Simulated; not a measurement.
# Band structure of GaN by LDA and HSE06

GaN (space group P6₃mc, No. 186); a = 3.180 Å and c = 5.166 Å. The same cell and path were run with LDA and HSE06. Each set has its zero at its own valence-band top.

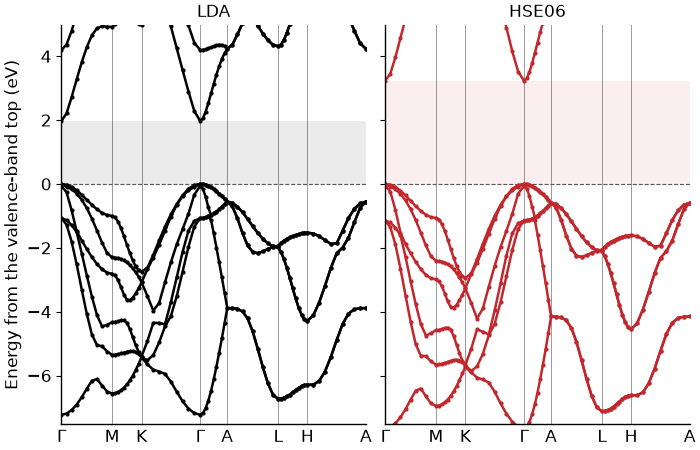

| functional | gap on the path (eV) | smallest vertical gap (eV) | valence top | conduction bottom |
| --- | --- | --- | --- | --- |
| LDA | 1.97 | 1.97 | Γ | Γ |
| HSE06 | 3.23 | 3.23 | Γ | Γ |

HSE06 gives the widest gap on this path, 3.23 eV, and LDA the narrowest, 1.97 eV: 1.26 eV apart. Both band edges stay at the same points.

Unless a measurement is named, the values are calculated.

Measured cost of the runs behind these results (SCF and bands, GaN, 4 atoms, cutoff 420 eV), all on 8 threads of Arm Neoverse V1, shared host:

| level | k-mesh | wall time |
| --- | --- | --- |
| LDA | 9×9×4 | 3.5 s |
| HSE06 | 6×6×4 | 3 min |
